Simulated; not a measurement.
**GaS (layers cut from the bulk crystal): converging the G0W0 gap**

Aim: see how the G0W0 gap of GaS (layers cut from the bulk crystal) on PBEsol moves with empty bands and screening cutoff, and what each rung costs.

Main program and level: unnamed code; G0W0 on PBEsol, plane waves, PAW; PAW set soft_1.

## (1) The structure

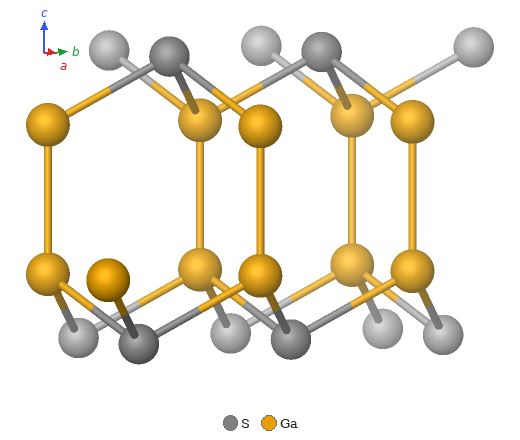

Start, viewed from the side, with the c axis up; sulfur grey, gallium orange. 1×2×1 cells are drawn. Some periodic images of atoms are drawn too.

The cell holds 4 atoms: 2 S and 2 Ga. Its edges and angles: a = 3.548 Å, b = 3.548 Å, c = 32.400 Å, α = 90.0°, β = 90.0°, γ = 120.0°. It derives from GaS. Vacuum lies along c.

The structure was relaxed with PBEsol-D3(BJ). The runs that relaxed it are not among those shown. The Coulomb interaction is cut off across the vacuum.

## (2) 118 empty bands, screening to 28 eV

G0W0 replaces the xc potential by the self-energy, built once from these orbitals. Only a window of levels is corrected, while the sums run over the empty bands that the input names. This step takes PAW set soft_1 files.

File input.yaml:

```yaml
crystal:
  lattice:
    - [3.5480362344, 0.0, 0.0]
    - [-1.7740181172, 3.0726895126, 0.0]
    - [0.0, 0.0, 32.4]
  atoms:
    - { symbol: S, position: [0.7619484642, 0.2380515358, 0.4289534017] }
    - { symbol: Ga, position: [0.0952817975, 0.9047182025, 0.4626543761] }
    - { symbol: Ga, position: [0.0952817975, 0.9047182025, 0.5373456239] }
    - { symbol: S, position: [0.4286151308, 0.5713848692, 0.5710465983] }
  periodic: [true, true, false]
kpoints:
  mp_grid: { grid: [6, 6, 1] }
hamiltonian:
  xc: pbesol
  pseudopotentials: { kind: paw, paw: { folder: soft_1 }, xc_functional: pbe }
scf:
  occupations: { method: fixed }
gw:
  n_empty_bands: 118
  ecut_chi: 28
  qp_bands: [v2, c2]
  qp_kpoints: band_edges
  screening: { model: contour_deformation }
```

Launch:

```console
$ dft run input.yaml --threads 4 --pin off --max-ram 17510MiB --backend cpu --events-out ev --progress --plain --runs-dir out
```

Numbers of over 12 decimals in the logs are rounded to 6 here.

What it wrote:

```text
Engine: dft, aarch64-unknown-linux-gnu
Pseudopotentials: kind: paw
Pseudopotential: S, paw, valence charge 6, recommended cutoff 420 eV (normal), soft_1/S.paw
Pseudopotential: Ga, paw, valence charge 13, recommended cutoff 420 eV (normal), soft_1/Ga.paw
Functional definition: PBEsol
  exchange = pbesol_x
  correlation = pbesol_c
Crystal: 4 atoms, lattice volume = 353.225 Å³
Basis set: ecut = 420 eV, 6811 PW (Γ)
Bands: 23, of which v1, the nominal top of the filled ones, is band 19 counted from 1 (18 counted from 0)
Symmetry: 12 space group operations
Space group: P-3m1 (ITA 164), of the structure as read, at distance tolerance 7.1e-5 Å
k-points: 7 of 36
Non-local potential: S, projectors of the file, l = 0: 2, l = 1: 2, l = 2: 1
Non-local potential: Ga, projectors of the file, l = 0: 2, l = 1: 2, l = 2: 3, l = 3: 1
PAW form: soft (Blöchl's): semilocal exchange-correlation on the pseudo side does not see the compensation charge
PAW frozen core: S, regenerated for the run's functional, and the local potential with it (the file was generated under x = pbe(κ = 0.804, μ = 0.219515), c = pbe(β = 0.066725))
PAW frozen core: Ga, regenerated for the run's functional, and the local potential with it (the file was generated under x = pbe(κ = 0.804, μ = 0.219515), c = pbe(β = 0.066725))
PAW one-centre angular grid: S, 110 points (default); XC on 64 Gauss nodes
PAW one-centre angular grid: Ga, 590 points (default); XC on 64 Gauss nodes
Initial density: superposition of atomic densities (neutral atoms: chi_scale 0, normalization atom)
Initial wavefunctions: pseudopotential atomic-orbital guess
Functional: x = pbesol(κ = 0.804, μ = 0.123457), c = pbesol(β = 0.046)
SCF iter   1: F=—  HF=-9259.193004 eV  |F-HF|=—  |Δ(HF+E_count)|=         —  Δρ=2.07e-2  dr2=1.57e0  ethr=3.10e-3  ⟨swp⟩=7.0  Hψ=870  notcnv=0  defer=14
preconditioner: auto → Resta (q_TF=auto, 1.882 Å⁻¹)  ε∞=1.8  [insulator: Δε(μ)=2.817 eV  Ē_g=13.769 eV  n_scr=18 (ndim 8)  ℏωp=12.2 eV  f_vac=0.737  ε∞_Penn≈1.8  vacuum switching on, ρ_ref=1.4e-2 e/Å³]
SCF iter   2: F=—  HF=-9258.817527 eV  |F-HF|=—  |Δ(HF+E_count)|=   3.75e-1  Δρ=1.11e-2  dr2=3.34e-1  ethr=3.10e-3  ⟨swp⟩=4.1  Hψ=427  notcnv=0  defer=14
SCF iter   3: F=—  HF=-9258.794503 eV  |F-HF|=—  |Δ(HF+E_count)|=   2.30e-2  Δρ=4.59e-3  dr2=1.06e-1  ethr=8.80e-4  ⟨swp⟩=3.7  Hψ=350  notcnv=0  defer=14
SCF iter   4: F=—  HF=-9258.778135 eV  |F-HF|=—  |Δ(HF+E_count)|=   1.64e-2  Δρ=1.42e-3  dr2=5.24e-3  ethr=2.78e-4  ⟨swp⟩=4.0  Hψ=404  notcnv=0  defer=14
SCF iter   5: F=—  HF=-9258.778136 eV  |F-HF|=—  |Δ(HF+E_count)|=   1.74e-6  Δρ=1.86e-4  dr2=9.48e-5  ethr=1.38e-5  ⟨swp⟩=3.0  Hψ=322  notcnv=0  defer=14
SCF iter   6: F=—  HF=-9258.778179 eV  |F-HF|=—  |Δ(HF+E_count)|=   4.28e-5  Δρ=8.04e-5  dr2=1.26e-5  ethr=2.49e-7  ⟨swp⟩=3.0  Hψ=389  notcnv=0  defer=14
SCF iter   7: F=—  HF=-9258.778177 eV  |F-HF|=—  |Δ(HF+E_count)|=   2.51e-6  Δρ=2.07e-5  dr2=2.27e-6  ethr=3.31e-8  ⟨swp⟩=2.7  Hψ=370  notcnv=0  defer=14
SCF iter   8: F=—  HF=-9258.778177 eV  |F-HF|=—  |Δ(HF+E_count)|=   6.40e-7  Δρ=7.20e-6  dr2=2.14e-7  ethr=5.97e-9  ⟨swp⟩=2.9  Hψ=337  notcnv=0  defer=14
SCF iter   9: F=-9258.778177 eV  HF=-9258.778177 eV  |F-HF|=1.58e-8  |Δ(HF+E_count)|=   2.74e-8  Δρ=2.08e-6  dr2=2.72e-8  ethr=2.63e-10  ⟨swp⟩=14.4  Hψ=1007  notcnv=0
SCF 1 converged in 9 iterations: F = -9258.778177 eV  dr2 = 2.72e-8
  greatest PAW one-centre occupation: 0.995 electrons in one spin orbital (limit 2), on the Ga atom at site 2 (counted from 0), in its partial waves of l = 2
NSCF: frozen V_eff on 7 k-points
G₀W₀ screening: q 1/7
[... further progress lines ...]
SCF converged after 9 iterations
Free energy (F): -9258.778177 eV
Harris-Foulkes:  -9258.778177 eV  (|F-HF|=1.58e-8)
Internal energy: -9258.778177 eV  (E = F + TS)
E sigma→0 (E₀):  -9258.778177 eV
Fermi energy:    -6.270375 eV
--- Per-component energies (eV) ---
  E_band       = -610.168776
  E_kinetic    = 435.070021
  E_local      = -76873.757029  (includes V_loc(G=0)·N_el)
  E_nonlocal   = -114.525388
  E_hartree    = 38526.784198
  E_xc         = -301.515720
  E_vxc        = -276.972081  (∫ρ·V_xc dr)
  E_paw        = -5088.725273  (= ΣΔE_a)
  E_vpaw       = -833.532044  (= ΣTr[D̂ρ^β])
  E_aug_tail   = -0.000409  (compensation charges beyond the density's cutoff)
  E_ewald      = 34156.041565
  E_core_change = 1.849857  (= ΣΔE_core)
  E_smearing   = -0.000000  (= −TS)
  E_closure    = 0.000000  (closes the sum)
  Σ components = -9258.778177   (vs F -9258.778177, Δ=0.00e0)
--- Band table (eV; the first three rows and the last of 7) ---
  k-point 0: bands = [... 15 lower, -7.0130, -6.9396, -6.9396, -6.3803, -3.5581, -2.4544, -0.8058, -0.8058]
  k-point 1: bands = [... 15 lower, -8.3692, -7.4441, -7.3044, -6.2704, -2.7130, -1.9362, -1.4144, -0.3748]
  k-point 2: bands = [... 15 lower, -8.5950, -8.1202, -7.9120, -6.6440, -3.4551, -2.8085, -2.2140, -0.1754]
  k-point 6: bands = [... 15 lower, -10.3727, -8.1901, -8.1901, -7.6742, -2.8478, -2.8478, -2.2463, 1.2267]
--- G₀W₀: contour deformation, 5 samples at zero and on the imaginary axis and 2 off it, 36 q-points, 118 empty bands' worth ---
  eigenvalues of the whole cell's RPA ε∞ on this k-mesh (on a slab, of 1 + 4πα/V) = 1.1881, 2.4518, 2.4518; static W/v taken at q = 0 is 0.578806
  gw.qp_kpoints: band_edges: 7 of 7 stored k-points solved, in 1 pass; an edge of the gap read off the rows below is read off those points alone
    ik  band        ε_KS         Σx   Σc(E_QP)       V_xc       Z   E_QP_lin       E_QP  E_QP is
     0    18     -6.9396   -19.3155     2.3679   -16.6650  0.7690    -7.2235    -7.2222  root
     0    19     -6.3803   -16.4210     1.9385   -14.0642  0.7732    -6.8015    -6.7986  root
     0    20     -3.5581    -9.9248    -3.1371   -14.3982  0.7978    -2.1935    -2.2218  root
     0    21     -2.4544    -8.8869    -3.4732   -13.7551  0.7948    -1.0227    -1.0593  root
     1    18     -7.3044   -19.0729     2.4492   -16.3089  0.7656    -7.6208    -7.6191  root
     1    19     -6.2704   -16.6836     1.9557   -14.3674  0.7742    -6.6328    -6.6308  root
     1    20     -2.7130    -9.5032    -3.2694   -14.1766  0.7903    -1.2723    -1.3090  root
     1    21     -1.9362    -9.0058    -3.4624   -13.9043  0.7814    -0.4530    -0.5002  root
     2    18     -7.9120   -18.8054     2.6188   -15.8205  0.7590    -8.2807    -8.2781  root
     2    19     -6.6440   -16.8758     2.0237   -14.5350  0.7715    -6.9628    -6.9612  root
     2    20     -3.4551    -8.0875    -3.0734   -12.2153  0.7960    -2.3832    -2.4007  root
     2    21     -2.8085    -9.2526    -3.2138   -13.8964  0.7882    -1.3404    -1.3787  root
     3    18     -8.1718   -18.7144     2.6971   -15.6332  0.7560    -8.5590    -8.5559  root
     3    19     -7.1988   -16.8466     2.2382   -14.2438  0.7637    -7.5659    -7.5634  root
     3    20     -3.5912    -8.4889    -2.9531   -12.3688  0.7935    -2.6514    -2.6644  root
     3    21     -3.4036    -9.2162    -3.0681   -13.6627  0.7930    -1.9933    -2.0253  root
     4    18     -8.3684   -18.0949     2.6577   -15.0384  0.7517    -8.7708    -8.7671  root
     4    19     -6.3852   -17.0207     2.0109   -14.6987  0.7733    -6.6977    -6.6962  root
     4    20     -2.4649    -8.2092    -3.2307   -12.5613  0.7878    -1.3193    -1.3435  root
     4    21     -2.1217   -10.5043    -3.3778   -15.4774  0.7767    -0.4669    -0.5264  root
     5    18     -8.2650   -17.8600     2.9524   -14.4303  0.7341    -8.7497    -8.7423  root
     5    19     -7.0627   -16.8062     2.1337   -14.3388  0.7683    -7.3984    -7.3964  root
     5    20     -3.1528    -8.0660    -3.0704   -12.1225  0.7908    -2.1506    -2.1667  root
     5    21     -2.4697    -9.8948    -3.2405   -14.5773  0.7834    -0.9843    -1.0277  root
     6    18     -8.1901   -17.7903     2.9256   -14.3820  0.7346    -8.6802    -8.6727  root
     6    19     -7.6742   -15.9757     2.0370   -13.5984  0.7720    -8.0166    -8.0146  root
     6    20     -2.8478    -7.4782    -3.1897   -11.6107  0.7892    -1.8894    -1.9050  root
     6    21     -2.8478    -7.4782    -3.1897   -11.6107  0.7892    -1.8894    -1.9050  root
```

It took 24 s on 4 threads of Arm Neoverse V2, shared host; peak memory 0.86 GiB; 92 s of CPU time.

Numbers from this step:

```
bands summed                                 : 137
plane waves in the screening matrix          : 141
q-points in the mesh                         : 36
G0W0 gap on the mesh                         : 3.966 eV
k of the valence top                         : 0, 0.1667, 0
k of the conduction bottom                   : 0, -0.5, 0
starting gap on the mesh                     : 2.679 eV
Z at the valence top                         : 0.7742
Z at the conduction bottom                   : 0.7935
least direct G0W0 gap on the computed points : 4.560 eV
```

The gap on the mesh goes from 2.68 eV to 3.97 eV, a correction of +1.29 eV. Between the two edge states, bare exchange in place of the xc potential would open the gap by 6.20 eV, and correlation takes back 4.91 eV.

## (3) 283 empty bands, screening to 50 eV

Bands and screening cutoff are moved together, since each hides the error of the other.

input.yaml, as its differences from that of step 2:

```diff
@@ -18,5 +18,6 @@
   occupations: { method: fixed }
+  convergence: { dr2_threshold: 1.0e-10 }
 gw:
-  n_empty_bands: 118
-  ecut_chi: 28
+  n_empty_bands: 283
+  ecut_chi: 50.0
   qp_bands: [v2, c2]
```

What it wrote:

```text
[...]
Crystal: 4 atoms, lattice volume = 353.225 Å³
Basis set: ecut = 420 eV, 6811 PW (Γ)
Bands: 23, of which v1, the nominal top of the filled ones, is band 19 counted from 1 (18 counted from 0)
[... 1 set-up line as in the run before ...]
[...]
k-points: 7 of 36
[...]
SCF iter   1: F=—  HF=-9259.193004 eV  |F-HF|=—  |Δ(HF+E_count)|=         —  Δρ=2.07e-2  dr2=1.57e0  ethr=3.10e-3  ⟨swp⟩=7.0  Hψ=870  notcnv=0  defer=14
[...]
SCF iter  11: F=-9258.778177 eV  HF=-9258.778177 eV  |F-HF|=0.00e0  |Δ(HF+E_count)|=  1.09e-10  Δρ=4.19e-8  dr2=5.12e-12  ethr=1.00e-12  ⟨swp⟩=14.7  Hψ=1092  notcnv=0
SCF 1 converged in 11 iterations: F = -9258.778177 eV  dr2 = 5.12e-12
[...]
NSCF: frozen V_eff on 7 k-points
G₀W₀ screening: q 1/7
[... further progress lines ...]
SCF converged after 11 iterations
Free energy (F): -9258.778177 eV
[...]
Internal energy: -9258.778177 eV  (E = F + TS)
E sigma→0 (E₀):  -9258.778177 eV
Fermi energy:    -6.270249 eV
[...]
--- Band table (eV; the first three rows and the last of 7) ---
  k-point 0: bands = [... 15 lower, -7.0128, -6.9395, -6.9395, -6.3802, -3.5579, -2.4543, -0.8057, -0.8057]
  k-point 1: bands = [... 15 lower, -8.3691, -7.4440, -7.3042, -6.2702, -2.7128, -1.9361, -1.4143, -0.3747]
  k-point 2: bands = [... 15 lower, -8.5949, -8.1201, -7.9119, -6.6439, -3.4550, -2.8084, -2.2138, -0.1753]
  k-point 6: bands = [... 15 lower, -10.3726, -8.1900, -8.1900, -7.6740, -2.8476, -2.8476, -2.2462, 1.2268]
[...]
0    18     -6.9395   -19.3155     2.1242   -16.6650  0.7608    -7.4703    -7.4658  root
     0    19     -6.3802   -16.4210     1.7135   -14.0641  0.7661    -7.0303    -7.0235  root
     0    20     -3.5579    -9.9247    -3.3678   -14.3981  0.7906    -2.4342    -2.4523  root
     0    21     -2.4543    -8.8869    -3.7281   -13.7551  0.7892    -1.2915    -1.3141  root
     1    18     -7.3042   -19.0729     2.2097   -16.3089  0.7579    -7.8638    -7.8585  root
     1    19     -6.2702   -16.6835     1.7067   -14.3674  0.7668    -6.8855    -6.8796  root
     1    20     -2.7128    -9.5032    -3.5378   -14.1765  0.7837    -1.5552    -1.5773  root
     1    21     -1.9361    -9.0058    -3.7460   -13.9043  0.7757    -0.7550    -0.7837  root
[...]
6    18     -8.1900   -17.7903     2.7292   -14.3820  0.7289    -8.8854    -8.8691  root
     6    19     -7.6740   -15.9757     1.7500   -13.5984  0.7664    -8.3083    -8.3014  root
     6    20     -2.8476    -7.4781    -3.3754   -11.6107  0.7855    -2.0810    -2.0905  root
     6    21     -2.8476    -7.4781    -3.3754   -11.6107  0.7855    -2.0810    -2.0905  root
```

The job ended after 69 s (4 threads; peak memory 1.8 GiB).

Numbers from this step:

- bands summed: 302
- plane waves in the screening matrix: 265
- q-points in the mesh: 36
- G0W0 gap on the mesh: 4.033 eV
- k of the valence top: 0, 0.1667, 0
- k of the conduction bottom: 0, -0.5, 0
- starting gap on the mesh: 2.679 eV
- Z at the valence top: 0.7668
- Z at the conduction bottom: 0.7889
- least direct G0W0 gap on the computed points: 4.571 eV

Against the run with 6×6×1 mesh, 118 empty bands, screening to 28 eV, PAW set soft_1 files, the gap moves by +0.07 eV.

## (4) Convergence and cost

Times are wall times on 4 threads of Arm Neoverse V2, shared host, good to a factor of about two.

```
 mesh           files            frequency  bands summed  cutoff (eV)  start (eV)  G0W0 (eV)  time  host memory (GiB)
6×6×1  PAW set soft_1  contour deformation           137           28       2.679      3.966  24 s               0.86
6×6×1  PAW set soft_1  contour deformation           302           50       2.679      4.033  69 s                1.8
```

How the two edges are built up, in eV (the quasiparticle level is the starting level plus Σx plus Σc less Vxc):

```
      run               edge  start      Σx     Σc     Vxc     Z     QP
137 bands        valence top  -6.27  -16.68   1.96  -14.37  0.77  -6.63
137 bands  conduction bottom  -3.59   -8.49  -2.95  -12.37  0.79  -2.66
302 bands        valence top  -6.27  -16.68   1.71  -14.37  0.77  -6.88
302 bands  conduction bottom  -3.59   -8.49  -3.14  -12.37  0.79  -2.85
```

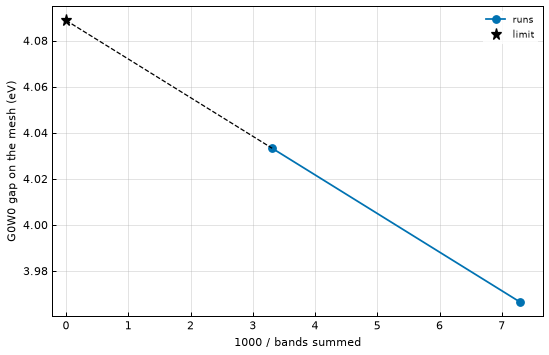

The gap against one over the number of bands; the dashed line carries the two highest rungs to the limit.

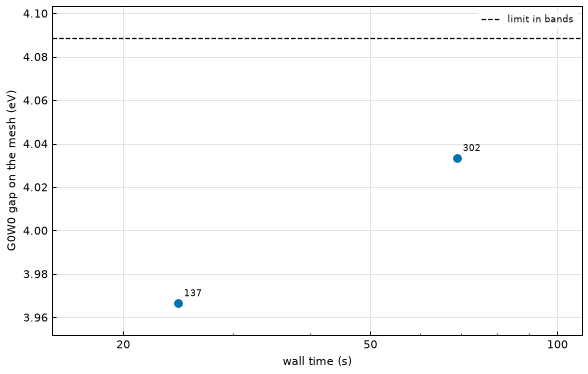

Result against wall time.

## (5) What came out

| Property | Result |
| --- | --- |
| 137 bands, 28 eV | 3.966 eV |
| 302 bands, 50 eV | 4.033 eV |
| estimated limit in bands and cutoff | 4.09 eV |
| mesh and start | 6×6×1, PBEsol |

**Reading.** A line in one over the bands through the two rungs gives 4.09 eV, +0.06 eV from the top rung; with two points alone it is an unchecked estimate. The rungs stand 0.12 eV (137 bands) and 0.06 eV (302 bands) from it. From 137 to 302 bands the gap moves by +0.07 eV while the time grows 2.8-fold. Σc changes by −0.25 eV at the valence top and −0.18 eV at the conduction bottom, so the levels themselves move more than the gap between them. The mesh in the plane is coarse for a sheet; gap and any exciton binding can still move on denser ones. The many-body steps are scalar-relativistic: spin-orbit coupling is not in them.

[Paths, hosts, dates, memory and timing lines, banners, echoed tables and standing remarks are left out of the program output.]

[Logs are printed without paths, hosts, clocks, repeated set-up lines and the standing remarks that a program may print on its own settings, such as how far it seeks lower states.]

[Runs of the session that timed out or met a known fault of the program may be left out.]

[Cells called generated may have been cut or substituted from an entry of the Crystallography Open Database or the Materials Project.]

[Hosts, paths, dates, database ids (printed as entryN), source tags and the programs' standing remarks are cut or masked in the printed files.]
